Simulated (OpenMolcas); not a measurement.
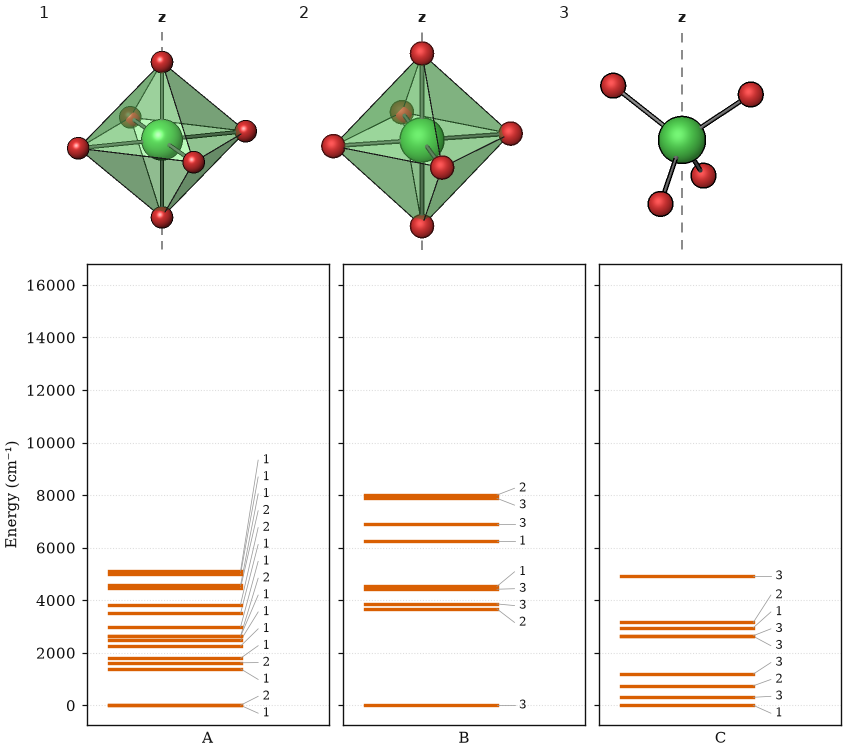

Ni²⁺ (3d⁸) among point charges in three arrangements (top) and its lowest levels in each (bottom, numbers are degeneracies). Computed with OpenMolcas: state-averaged CASSCF, active space 8 electrons in the shell 3d, basis ANO-RCC-VDZP, DKH2 scalar Hamiltonian, spin-orbit coupling by RASSI with atomic mean-field integrals.

(1) 6 point charges of −0.98 e at 2.14 Å, arranged as: tetragonal octahedron (D4h), axial distortion 0.9
(2) 6 point charges of −1.76 e at 2 Å, arranged as: octahedron (Oh)
(3) 4 point charges of −2.5 e at 1.82 Å, arranged as: tetrahedron (Td)

Match the level schemes to the arrangements.

A is (1). The ground level is B₂, non-degenerate, 100 % from states of spin multiplicity 3. The next level lies at 3.6 cm⁻¹ (E). B is (2). The ground level is T₂, 3-fold degenerate, 100 % from states of spin multiplicity 3. The next level lies at 3,670 cm⁻¹ (E). C is (3). The ground level is A₁, non-degenerate, 100 % from states of spin multiplicity 3. The next level lies at 305 cm⁻¹ (T₁).

Caveat: point charges lack covalency, field too small at true ligand charges.

Timing: 3 timed runs behind this took 4.5 to 5 s of wall time each, on one thread of Arm Neoverse V2. Launch command: `OMP_NUM_THREADS=1 MOLCAS_MEM=1689 MOLCAS_PROJECT=a pymolcas a.inp > a.log`. The hosts were shared, so the times are rough.
